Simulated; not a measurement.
# V2O5: the cell at several levels of theory

Aim: relax the published phase of V2O5 (Pmmn) with PBE-D3(BJ), r2SCAN+rVV10 and PBE-D4 and see how far the functionals disagree on the cell.

The runs shown are made with an electronic-structure code. PAW datasets, plane waves, zero pressure. Computed at 0 K without zero-point motion; spin polarisation is off.

### 1 The structure to begin with

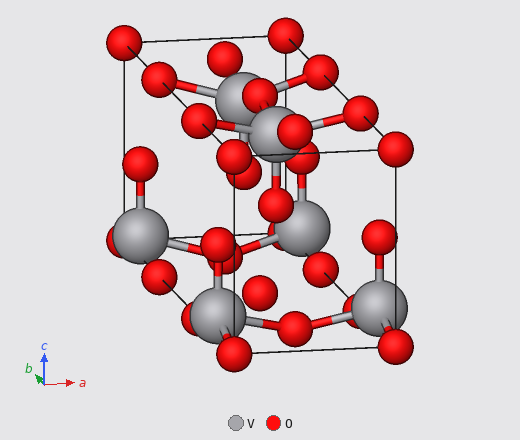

The cell seen slightly off an axis (vanadium grey, oxygen red).

As a file:

```cif
data_structure
_symmetry_space_group_name_H-M 'Pmmn:1'
_symmetry_Int_Tables_number 59
_cell_length_a 3.5640
_cell_length_b 11.5120
_cell_length_c 4.3680
_cell_angle_alpha 90.000
_cell_angle_beta 90.000
_cell_angle_gamma 90.000
_cell_volume 179.21
loop_
_atom_site_label
_atom_site_type_symbol
_atom_site_symmetry_multiplicity
_atom_site_Wyckoff_symbol
_atom_site_fract_x
_atom_site_fract_y
_atom_site_fract_z
_atom_site_occupancy
V1 V 4 e 0.00000 0.85118 0.10830 1
O1 O 4 e 0.00000 0.85430 0.46900 1
O2 O 4 e 0.00000 0.68110 0.99700 1
O3 O 2 a 0.00000 0.00000 0.99900 1
```

### 2 PBE-D3(BJ): cell and atoms

Input file input.yaml:

```yaml
crystal:
  lattice:
    - [3.564, 0.0, 0.0]
    - [0.0, 11.512, 0.0]
    - [0.0, 0.0, 4.368]
  atoms:
    - { symbol: V, position: [0.0, 0.85118, 0.1083] }
    - { symbol: V, position: [0.0, 0.14882, 0.1083] }
    - { symbol: V, position: [0.5, 0.35118, 0.8917] }
    - { symbol: V, position: [0.5, 0.64882, 0.8917] }
    - { symbol: O, position: [0.0, 0.8543, 0.469] }
    - { symbol: O, position: [0.0, 0.1457, 0.469] }
    - { symbol: O, position: [0.5, 0.3543, 0.531] }
    - { symbol: O, position: [0.5, 0.6457, 0.531] }
    - { symbol: O, position: [0.0, 0.6811, 0.997] }
    - { symbol: O, position: [0.0, 0.3189, 0.997] }
    - { symbol: O, position: [0.5, 0.1811, 0.003] }
    - { symbol: O, position: [0.5, 0.8189, 0.003] }
    - { symbol: O, position: [0.0, 0.0, 0.999] }
    - { symbol: O, position: [0.5, 0.5, 0.001] }
kpoints:
  mp_grid: { grid: [6, 2, 6] }
hamiltonian:
  xc: pbe
  dispersion: d3bj
scf:
  occupations: { method: fermi_dirac, width: 0.02 }
relax:
  f_tol: 0.005
  cell: {}
```

Run with:

```console
$ dft run input.yaml --threads 8 --pin off --max-ram 20275MiB --backend cpu --events-out ev --progress --plain --runs-dir out
```

Output:

```text
Warning: RAYON_NUM_THREADS=8 ignored (pool sized by the plan → 8); use --threads N
Engine: dft, aarch64-unknown-linux-gnu
Pseudopotentials: kind: paw
Pseudopotential: V, paw, valence charge 13, recommended cutoff 420 eV (normal), V.paw
Pseudopotential: O, paw, valence charge 6, recommended cutoff 420 eV (normal), O.paw
Functional definition: PBE
  parameter kappa = 0.804
  parameter beta = 0.06672455060314922
  exchange = pbe_x(kappa = kappa, mu = beta*pi^2/3)
  correlation = pbe_c(beta = beta)
Crystal: 14 atoms, lattice volume = 179.214 Å³
Basis set: ecut = 420 eV, 3495 PW (Γ), exchange–correlation on 48×160×60 points (8 copies of the dense FFT grid, shifted against one another)
Bands: 70, of which v1, the nominal top of the filled ones, is band 56 counted from 1 (55 counted from 0)
Symmetry: 8 space group operations
Space group: Pmmn (ITA 59), of the structure as read, at distance tolerance 5.6e-5 Å
k-points: 32 of 72
Non-local potential: V, projectors of the file, l = 0: 3, l = 1: 2, l = 2: 3, l = 3: 1
Non-local potential: O, projectors of the file, l = 0: 2, l = 1: 2, l = 2: 1
PAW form: soft (Blöchl's): semilocal exchange-correlation on the pseudo side does not see the compensation charge
PAW one-centre angular grid: V, 590 points (default); XC on 64 Gauss nodes
PAW one-centre angular grid: O, 110 points (default); XC on 64 Gauss nodes
Initial density: superposition of atomic densities (neutral atoms: chi_scale 0, normalization atom), corrected by the library's trained network
Initial wavefunctions: pseudopotential atomic-orbital guess
Functional: x = pbe(κ = 0.804, μ = 0.2195149727645171), c = pbe(β = 0.06672455060314922)
SCF iter   1: F=—  HF=-17333.571529 eV  |F-HF|=—  |Δ(HF+E_count)|=         —  Δρ=8.12e-3  dr2=1.42e-1  ethr=1.77e-3  ⟨swp⟩=5.3  Hψ=7730  notcnv=0  defer=92
preconditioner: auto → Resta (q_TF=auto, 2.523 Å⁻¹)  ε∞=7.6  [insulator: Δε(μ)=1.905 eV  Ē_g=9.650 eV  σ=0.020 eV  W_gap=1.00  n_scr=48 (ndim 8)  ℏωp=24.8 eV  f_vac=0.166  D(μ)=0.00/eV (n_scr^D=0)  ε∞_Penn≈7.6]
SCF iter   2: F=—  HF=-17333.572049 eV  |F-HF|=—  |Δ(HF+E_count)|=   5.20e-4  Δρ=9.13e-3  dr2=1.28e-1  ethr=1.27e-4  ⟨swp⟩=2.0  Hψ=3571  notcnv=0  defer=265
SCF iter   3: F=—  HF=-17333.558317 eV  |F-HF|=—  |Δ(HF+E_count)|=   1.37e-2  Δρ=2.74e-3  dr2=1.21e-2  ethr=1.15e-4  ⟨swp⟩=2.0  Hψ=3098  notcnv=0  defer=265
SCF iter   4: F=—  HF=-17333.558277 eV  |F-HF|=—  |Δ(HF+E_count)|=   4.06e-5  Δρ=1.14e-3  dr2=2.97e-3  ethr=1.08e-5  ⟨swp⟩=2.0  Hψ=3114  notcnv=0  defer=265
SCF iter   5: F=—  HF=-17333.558076 eV  |F-HF|=—  |Δ(HF+E_count)|=   2.01e-4  Δρ=3.56e-4  dr2=2.84e-4  ethr=2.65e-6  ⟨swp⟩=2.0  Hψ=2934  notcnv=0  defer=265
SCF iter   6: F=—  HF=-17333.558149 eV  |F-HF|=—  |Δ(HF+E_count)|=   7.32e-5  Δρ=1.95e-4  dr2=9.02e-5  ethr=2.54e-7  ⟨swp⟩=2.0  Hψ=3077  notcnv=0  defer=265
SCF iter   7: F=—  HF=-17333.558661 eV  |F-HF|=—  |Δ(HF+E_count)|=   5.13e-4  Δρ=8.82e-5  dr2=1.56e-5  ethr=8.06e-8  ⟨swp⟩=2.0  Hψ=3279  notcnv=0  defer=265
SCF iter   8: F=—  HF=-17333.558665 eV  |F-HF|=—  |Δ(HF+E_count)|=   3.17e-6  Δρ=2.91e-5  dr2=1.76e-6  ethr=1.39e-8  ⟨swp⟩=2.0  Hψ=2944  notcnv=0  defer=265
SCF iter   9: F=—  HF=-17333.558666 eV  |F-HF|=—  |Δ(HF+E_count)|=   1.43e-6  Δρ=7.86e-6  dr2=1.43e-7  ethr=1.57e-9  ⟨swp⟩=2.0  Hψ=2903  notcnv=0  defer=265
SCF iter  10: F=-17333.558666 eV  HF=-17333.558666 eV  |F-HF|=4.61e-9  |Δ(HF+E_count)|=   1.87e-7  Δρ=3.53e-6  dr2=2.80e-8  ethr=8.93e-11  ⟨swp⟩=4.0  Hψ=6880  notcnv=0
SCF 1 converged in 10 iterations: F = -17333.558666 eV  dr2 = 2.80e-8
relax step   1: F+E_penalty+E_count = -17333.55866625 eV  Δ(F+E_penalty+E_count) = +0.000e0 eV  max|allowed force component| = 4.348e-1 eV/Å  Δτ_max = 0.0000 Å  P = +1.860 GPa  Ω = 179.214 Å³  (10 SCF iters, dr2 threshold 1.00e-7 eV, accepted)
Crystal: 14 atoms, lattice volume = 180.074 Å³
Basis set: ecut = 420 eV, 3503 PW (Γ), exchange–correlation on 48×160×60 points (8 copies of the dense FFT grid, shifted against one another)
Initial density: handed on by an earlier stage of this run
Initial wavefunctions: those handed on with the density
iter 1 solved again at ethr=1.02e-5 eV; its pass at ethr=3.10e-3 eV (dr2=1.15e-2 eV) is discarded
SCF iter   1: F=—  HF=-17333.572175 eV  |F-HF|=—  |Δ(HF+E_count)|=         —  Δρ=2.40e-3  dr2=1.12e-2  ethr=1.02e-5  ⟨swp⟩=2.9  Hψ=8741  notcnv=0  defer=2
preconditioner: auto → Resta (q_TF=auto, 2.521 Å⁻¹)  ε∞=7.7  [insulator: Δε(μ)=1.824 eV  Ē_g=9.574 eV  σ=0.020 eV  W_gap=1.00  n_scr=56 (ndim 8)  ℏωp=24.8 eV  f_vac=0.164  D(μ)=0.00/eV (n_scr^D=0)  ε∞_Penn≈7.7]
SCF iter   2: F=—  HF=-17333.571208 eV  |F-HF|=—  |Δ(HF+E_count)|=   9.68e-4  Δρ=1.86e-3  dr2=4.47e-3  ethr=9.96e-6  ⟨swp⟩=2.1  Hψ=3686  notcnv=0  defer=2
SCF iter   3: F=—  HF=-17333.570716 eV  |F-HF|=—  |Δ(HF+E_count)|=   4.92e-4  Δρ=8.32e-4  dr2=1.34e-3  ethr=3.99e-6  ⟨swp⟩=2.0  Hψ=3513  notcnv=0
SCF iter   4: F=—  HF=-17333.571077 eV  |F-HF|=—  |Δ(HF+E_count)|=   3.61e-4  Δρ=4.44e-4  dr2=3.14e-4  ethr=1.20e-6  ⟨swp⟩=2.0  Hψ=2631  notcnv=0
SCF iter   5: F=—  HF=-17333.571025 eV  |F-HF|=—  |Δ(HF+E_count)|=   5.22e-5  Δρ=9.90e-5  dr2=2.76e-5  ethr=2.81e-7  ⟨swp⟩=2.4  Hψ=3319  notcnv=0
SCF iter   6: F=—  HF=-17333.571026 eV  |F-HF|=—  |Δ(HF+E_count)|=   9.50e-7  Δρ=7.07e-5  dr2=1.02e-5  ethr=2.47e-8  ⟨swp⟩=2.0  Hψ=3172  notcnv=0
SCF iter   7: F=-17333.571027 eV  HF=-17333.571026 eV  |F-HF|=4.92e-7  |Δ(HF+E_count)|=   2.24e-7  Δρ=2.17e-5  dr2=1.21e-6  ethr=1.25e-9  ⟨swp⟩=3.2  Hψ=8560  notcnv=0
SCF 2 converged in 7 iterations: F = -17333.571027 eV  dr2 = 1.21e-6
relax step   2: F+E_penalty+E_count = -17333.57102651 eV  Δ(F+E_penalty+E_count) = -1.236e-2 eV  max|allowed force component| = 1.856e-1 eV/Å  Δτ_max = 0.0096 Å  P = +0.688 GPa  Ω = 180.074 Å³  energy of the carried Pulay correction = -3.646e-3 eV  (7 SCF iters, dr2 threshold 1.40e-6 eV, accepted)
Crystal: 14 atoms, lattice volume = 180.510 Å³
Basis set: ecut = 420 eV, 3519 PW (Γ), exchange–correlation on 48×160×60 points (8 copies of the dense FFT grid, shifted against one another)
iter 1 solved again at ethr=1.61e-5 eV; its pass at ethr=3.10e-3 eV (dr2=1.80e-2 eV) is discarded
SCF iter   1: F=—  HF=-17333.578141 eV  |F-HF|=—  |Δ(HF+E_count)|=         —  Δρ=3.19e-3  dr2=1.80e-2  ethr=1.61e-5  ⟨swp⟩=2.6  Hψ=8498  notcnv=0
preconditioner: auto → Resta (q_TF=auto, 2.520 Å⁻¹)  ε∞=7.7  [insulator: Δε(μ)=1.830 eV  Ē_g=9.549 eV  σ=0.020 eV  W_gap=1.00  n_scr=48 (ndim 8)  ℏωp=24.7 eV  f_vac=0.162  D(μ)=0.00/eV (n_scr^D=0)  ε∞_Penn≈7.7]
SCF iter   2: F=—  HF=-17333.576914 eV  |F-HF|=—  |Δ(HF+E_count)|=   1.23e-3  Δρ=2.64e-3  dr2=9.65e-3  ethr=1.61e-5  ⟨swp⟩=2.1  Hψ=3783  notcnv=0  defer=2
SCF iter   3: F=—  HF=-17333.575876 eV  |F-HF|=—  |Δ(HF+E_count)|=   1.04e-3  Δρ=1.15e-3  dr2=2.06e-3  ethr=8.62e-6  ⟨swp⟩=2.0  Hψ=3547  notcnv=0
SCF iter   4: F=—  HF=-17333.575696 eV  |F-HF|=—  |Δ(HF+E_count)|=   1.80e-4  Δρ=5.68e-4  dr2=4.58e-4  ethr=1.84e-6  ⟨swp⟩=2.1  Hψ=2711  notcnv=0  defer=1
SCF iter   5: F=—  HF=-17333.575935 eV  |F-HF|=—  |Δ(HF+E_count)|=   2.39e-4  Δρ=1.06e-4  dr2=3.09e-5  ethr=4.09e-7  ⟨swp⟩=2.4  Hψ=3352  notcnv=0
SCF iter   6: F=—  HF=-17333.575936 eV  |F-HF|=—  |Δ(HF+E_count)|=   1.16e-6  Δρ=7.79e-5  dr2=1.18e-5  ethr=2.75e-8  ⟨swp⟩=2.0  Hψ=3186  notcnv=0
SCF iter   7: F=-17333.575936 eV  HF=-17333.575935 eV  |F-HF|=3.92e-7  |Δ(HF+E_count)|=   4.39e-7  Δρ=2.43e-5  dr2=1.20e-6  ethr=1.25e-9  ⟨swp⟩=3.2  Hψ=8593  notcnv=0
SCF 3 converged in 7 iterations: F = -17333.575936 eV  dr2 = 1.20e-6
relax step   3: F+E_penalty+E_count = -17333.57593578 eV  Δ(F+E_penalty+E_count) = -4.909e-3 eV  max|allowed force component| = 2.969e-2 eV/Å  Δτ_max = 0.0131 Å  P = -0.098 GPa  Ω = 180.510 Å³  energy of the carried Pulay correction = -5.488e-3 eV  (7 SCF iters, dr2 threshold 1.40e-6 eV, accepted)
[... from here on, the SCF cycles and remarks between the steps are left out ...]
relax step   4: F+E_penalty+E_count = -17333.57570708 eV  Δ(F+E_penalty+E_count) = +2.287e-4 eV  max|allowed force component| = 2.028e-2 eV/Å  Δτ_max = 0.0026 Å  P = -0.093 GPa  Ω = 180.707 Å³  energy of the carried Pulay correction = -6.320e-3 eV  (7 SCF iters, dr2 threshold 2.30e-7 eV, accepted)
relax step   5: F+E_penalty+E_count = -17333.57635671 eV  Δ(F+E_penalty+E_count) = -6.496e-4 eV  max|allowed force component| = 8.423e-3 eV/Å  Δτ_max = 0.0011 Å  P = +0.010 GPa  Ω = 180.587 Å³  energy of the carried Pulay correction = -5.815e-3 eV  (6 SCF iters, dr2 threshold 5.97e-8 eV, accepted)
relax step   6: F+E_penalty+E_count = -17333.57636281 eV  Δ(F+E_penalty+E_count) = -6.105e-6 eV  max|allowed force component| = 9.406e-3 eV/Å  Δτ_max = 0.0021 Å  P = -0.028 GPa  Ω = 180.596 Å³  energy of the carried Pulay correction = -5.850e-3 eV  (8 SCF iters, dr2 threshold 4.43e-9 eV, accepted)
relax step   7: F+E_penalty+E_count = -17333.57649216 eV  Δ(F+E_penalty+E_count) = -1.293e-4 eV  max|allowed force component| = 3.642e-3 eV/Å  Δτ_max = 0.0008 Å  P = +0.002 GPa  Ω = 180.567 Å³  energy of the carried Pulay correction = -5.729e-3 eV  (7 SCF iters, dr2 threshold 5.53e-9 eV, accepted)
relax step   8: F+E_penalty+E_count = -17333.58262214 eV  Δ(F+E_penalty+E_count) = -6.130e-3 eV  max|allowed force component| = 4.102e-3 eV/Å  Δτ_max = 0.0000 Å  P = +0.064 GPa  Ω = 180.567 Å³  stress off target by 1.08e-1 GPa  SCF on the basis re-selected at this cell (its energy is not comparable with the rows above)  (8 SCF iters)
relax step   9: F+E_penalty+E_count = -17333.58128096 eV  Δ(F+E_penalty+E_count) = +1.341e-3 eV  max|allowed force component| = 9.388e-3 eV/Å  Δτ_max = 0.0039 Å  P = +0.000 GPa  Ω = 180.904 Å³  energy of the carried Pulay correction = -1.463e-3 eV  (9 SCF iters, dr2 threshold 2.92e-8 eV, accepted)
relax step  10: F+E_penalty+E_count = -17333.58118780 eV  Δ(F+E_penalty+E_count) = +9.316e-5 eV  max|allowed force component| = 3.444e-3 eV/Å  Δτ_max = 0.0014 Å  P = -0.002 GPa  Ω = 180.928 Å³  energy of the carried Pulay correction = -1.565e-3 eV  (7 SCF iters, dr2 threshold 5.51e-9 eV, accepted)
iter 1 solved again at ethr=5.87e-8 eV; its pass at ethr=3.10e-3 eV (dr2=6.57e-5 eV) is discarded
SCF iter   1: F=—  HF=-17333.582425 eV  |F-HF|=—  |Δ(HF+E_count)|=         —  Δρ=5.97e-5  dr2=3.07e-7  ethr=5.87e-8  ⟨swp⟩=3.6  Hψ=13885  notcnv=0
SCF iter   2: F=—  HF=-17333.582874 eV  |F-HF|=—  |Δ(HF+E_count)|=   4.48e-4  Δρ=3.06e-5  dr2=1.36e-7  ethr=2.74e-10  ⟨swp⟩=3.2  Hψ=4627  notcnv=0
SCF iter   3: F=—  HF=-17333.582914 eV  |F-HF|=—  |Δ(HF+E_count)|=   3.99e-5  Δρ=1.56e-5  dr2=1.77e-7  ethr=1.22e-10  ⟨swp⟩=2.0  Hψ=3326  notcnv=0
SCF iter   4: F=—  HF=-17333.582921 eV  |F-HF|=—  |Δ(HF+E_count)|=   7.39e-6  Δρ=5.74e-6  dr2=1.93e-8  ethr=1.22e-10  ⟨swp⟩=2.0  Hψ=2850  notcnv=0
SCF iter   5: F=—  HF=-17333.582922 eV  |F-HF|=—  |Δ(HF+E_count)|=   1.12e-6  Δρ=1.53e-6  dr2=1.59e-9  ethr=1.73e-11  ⟨swp⟩=2.0  Hψ=3142  notcnv=0
SCF iter   6: F=—  HF=-17333.582922 eV  |F-HF|=—  |Δ(HF+E_count)|=   6.76e-8  Δρ=3.72e-7  dr2=1.82e-10  ethr=1.42e-12  ⟨swp⟩=2.0  Hψ=2872  notcnv=0
SCF iter   7: F=-17333.582922 eV  HF=-17333.582922 eV  |F-HF|=1.82e-11  |Δ(HF+E_count)|=   1.79e-9  Δρ=1.14e-7  dr2=3.55e-11  ethr=1.00e-12  ⟨swp⟩=4.0  Hψ=6866  notcnv=0
SCF 11 converged in 7 iterations: F = -17333.582922 eV  dr2 = 3.55e-11
relax step  11: F+E_penalty+E_count = -17333.58292217 eV  Δ(F+E_penalty+E_count) = -1.734e-3 eV  max|allowed force component| = 3.365e-3 eV/Å  Δτ_max = 0.0000 Å  P = +0.006 GPa  Ω = 180.928 Å³  stress off target by 1.56e-2 GPa  SCF on the basis re-selected at this cell (its energy is not comparable with the rows above)  (7 SCF iters)
basis re-selected at this cell: Δ(F+E_penalty+E_count) = -1.734e-3 eV, ΔP = +0.008 GPa vs the last step (what re-selecting the basis moved, of the pressure what is left beyond the Pulay correction that the steps carried, after the strain that the cell walked since its last selection, with what the two solves' SCF thresholds leave and, on support functions, any second-order correction that the steps lacked; it is no measure of the basis error at this ecutwfc). This SCF's stress stands 1.56e-2 GPa from its target on what of the cell is left free (relax.cell.stress_tol is 5.00e-2 GPa) and its largest allowed force component is 3.37e-3 eV/Å (relax.f_tol is 5.00e-3 eV/Å): within both
SCF converged after 7 iterations
Free energy (F): -17333.582922 eV
Harris-Foulkes:  -17333.582922 eV  (|F-HF|=1.82e-11)
Internal energy: -17333.582922 eV  (E = F + TS)
E sigma→0 (E₀):  -17333.582922 eV
Fermi energy:    5.017594 eV
--- Per-component energies (eV) ---
  E_band       = -1427.552039
  E_kinetic    = 3085.315968
  E_local      = -11254.734032  (includes V_loc(G=0)·N_el)
  E_nonlocal   = 274.814246
  E_hartree    = 4593.617233
  E_xc         = -1254.507993
  E_vxc        = -1595.436632  (∫ρ·V_xc dr)
  E_paw        = -6016.487815  (= ΣΔE_a)
  E_vpaw       = -1124.771270  (= ΣTr[D̂ρ^β])
  E_aug_tail   = 0.024916  (compensation charges beyond the density's cutoff)
  E_ewald      = -6759.371271
  E_disp       = -2.254172  (pairwise vdW)
  E_smearing   = -0.000000  (= −TS)
  E_closure    = 0.000000  (closes the sum)
  Σ components = -17333.582922   (vs F -17333.582922, Δ=0.00e0)
--- Forces (eV/Å), atoms counted from 1 ---
  atom   1  V      0.00000000     0.00336546    -0.00031681
  atom   2  V      0.00000000    -0.00336546    -0.00031681
  atom   3  V      0.00000000     0.00336546     0.00031681
  atom   4  V      0.00000000    -0.00336546     0.00031681
  atom   5  O      0.00000000     0.00182882    -0.00070677
  atom   6  O      0.00000000    -0.00182882    -0.00070677
  atom   7  O      0.00000000     0.00182882     0.00070677
  atom   8  O      0.00000000    -0.00182882     0.00070677
  atom   9  O      0.00000000     0.00141552    -0.00070723
  atom  10  O      0.00000000    -0.00141552    -0.00070723
  atom  11  O      0.00000000     0.00141552     0.00070723
  atom  12  O      0.00000000    -0.00141552     0.00070723
  atom  13  O      0.00000000     0.00000000     0.00217498
  atom  14  O      0.00000000     0.00000000    -0.00217498
  max |Σ_I F_I| component: 4.34e-19 eV/Å
--- Stress (GPa, compression-positive) ---
        0.007615       0.000000       0.000000
        0.000000      -0.005508       0.000000
        0.000000       0.000000       0.015568
  P = ⅓ Tr σ = 0.0059 GPa (0.059 kbar)
--- Relaxed structure (9 steps of the walk, 9 accepted, 2 SCFs on fresh bases) ---
  F+E_penalty+E_count = -17333.58292217 eV   max|allowed force component| = 3.365e-3 eV/Å   (the final SCF, on the basis selected at the relaxed cell)
  cell:  # Å, volume = 180.9279 Å³
    - [3.545162222223192, 0.0, 0.0]
    - [0.0, 11.594976644931254, 0.0]
    - [0.0, 0.0, 4.401487575452226]
  atoms:
    - { symbol: V, position: [6.48340639222169e-37, 0.8521360356930802, 0.11268219531857024] }
    - { symbol: V, position: [-6.181852606536962e-37, 0.14786396430691995, 0.11268219531857024] }
    - { symbol: V, position: [0.5, 0.3521360356930801, 0.8873178046814298] }
    - { symbol: V, position: [0.5, 0.6478639643069198, 0.8873178046814298] }
    - { symbol: O, position: [-1.960099606950744e-37, 0.8551983564524608, 0.4725057774956414] }
    - { symbol: O, position: [6.48340639222169e-37, 0.14480164354753927, 0.4725057774956414] }
    - { symbol: O, position: [0.5, 0.3551983564524607, 0.5274942225043587] }
    - { symbol: O, position: [0.5, 0.6448016435475394, 0.5274942225043587] }
    - { symbol: O, position: [-1.960099606950744e-37, 0.6811694768138803, 0.9961434069643176] }
    - { symbol: O, position: [-1.960099606950744e-37, 0.3188305231861198, 0.9961434069643176] }
    - { symbol: O, position: [0.5, 0.18116947681388026, 0.0038565930356824533] }
    - { symbol: O, position: [0.5, 0.8188305231861197, 0.0038565930356824533] }
    - { symbol: O, position: [-1.960099606950744e-37, -3.363577672011403e-21, 1.0033790308909627] }
    - { symbol: O, position: [0.5, 0.5, -0.0033790308909627687] }
```

Wall time 34 s (8 threads of Arm Neoverse V2, shared host); peak memory 1 GiB.

The path of the relaxation:

```
step  energy change (meV/atom)  largest force (eV/Å)  pressure (GPa)  volume (Å³/atom)
   1                       0.0                0.4348            1.86            12.801
   2                      -0.9                0.1856            0.69            12.862
   3                      -1.2                0.0297           -0.10            12.894
   4                      -1.2                0.0203           -0.09            12.908
   5                      -1.3                0.0084            0.01            12.899
   6                      -1.3                0.0094           -0.03            12.900
   7                      -1.3                0.0036            0.00            12.898
   8                      -1.7                0.0041            0.06            12.898
   9                      -1.6                0.0094            0.00            12.922
  10                      -1.6                0.0034            0.00            12.923
  11                      -1.7                0.0034            0.01            12.923
```

Steps 8, 11 solve the same cell on a plane-wave basis chosen anew, so the energy can jump there without a move.

The table lists every geometry solved, with passes on a fresh basis, whose energies don't compare exactly with the rows above.

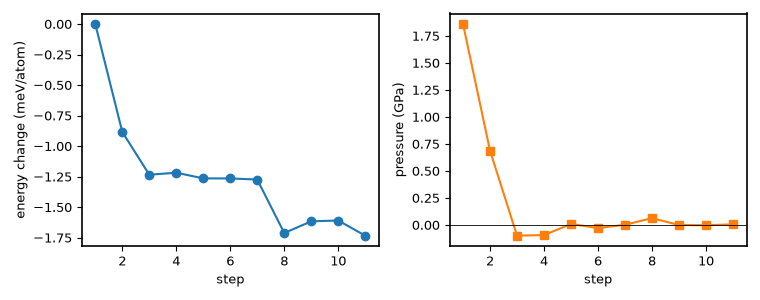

Energy (left) and pressure (right) by step.

|  | before | after | change |
| --- | --- | --- | --- |
| a (Å) | 3.564 | 3.545 | -0.53 % |
| b (Å) | 11.512 | 11.595 | +0.72 % |
| c (Å) | 4.368 | 4.401 | +0.77 % |
| volume (Å³/atom) | 12.801 | 12.923 | +0.96 % |
| shortest distance (Å) | 1.576 | 1.584 | +0.52 % |
| space group | Pmmn | Pmmn | same |

(Part 1 of 3 ends here.)
